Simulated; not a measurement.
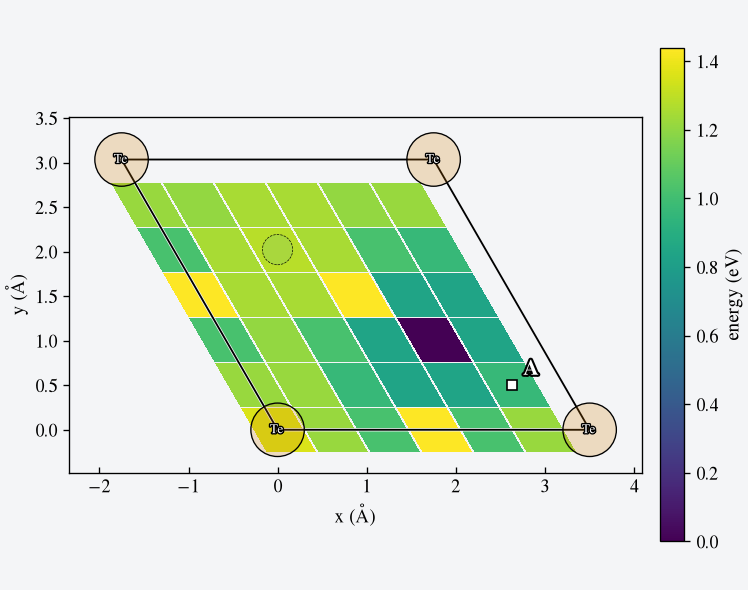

H on a two-dimensional sheet of Te₂Mo (1H type) (3 atoms of substrate and one adsorbate in a 1 × 1 cell). 
- H is moved over the surface cell; relaxed at each place: the height of the adsorbate's atoms and the top layer of the substrate; the origin of the map has the adsorbate above Te3.
- Places are given modulo a cell vector. The map is drawn in real space over the plane of the surface.
- Grid: 6 × 6 points; 10 points were computed and 26 follow by symmetry.
- Energies are in eV, from the lowest grid point.
- At some places the adsorbate sinks to or below the level of the top layer. The magnetic moment jumps between some neighbouring points. With one adsorbate in each 1 × 1 cell, its nearest image is 3.5 Å away, so neighbouring adsorbates interact.
- All numbers below come from DFT PBE+D3(BJ), scalar-relativistic, plane waves, PAW. Settings: cutoff 420 eV, k-mesh 9×9×1, gaussian smearing 0.05 eV, spin-polarised.

Drawn: one coloured cell a grid point, labelled circles for the atoms of the top layer and small ones for the second layer, the outline of one cell of the plane, the point A.

Question: Which way does the force act at A, and how strong is it?

Answer: A, at (5/6, 1/6) of the cell vectors, is not a stationary point. The computed force is 0.47 eV/Å in the plane, pointing up and left in the picture (components −0.41 and 0.24 eV/Å).

PAW datasets: the set soft_1.

The run behind this (4 atoms in its input) took 35 min on one thread of Arm Neoverse V2. Launch command: `dft run input.yaml --threads 1 --pin off --max-ram 3072MiB --backend cpu --events-out ev --progress --plain --runs-dir out`. The host was shared with other jobs. The program was a development build.
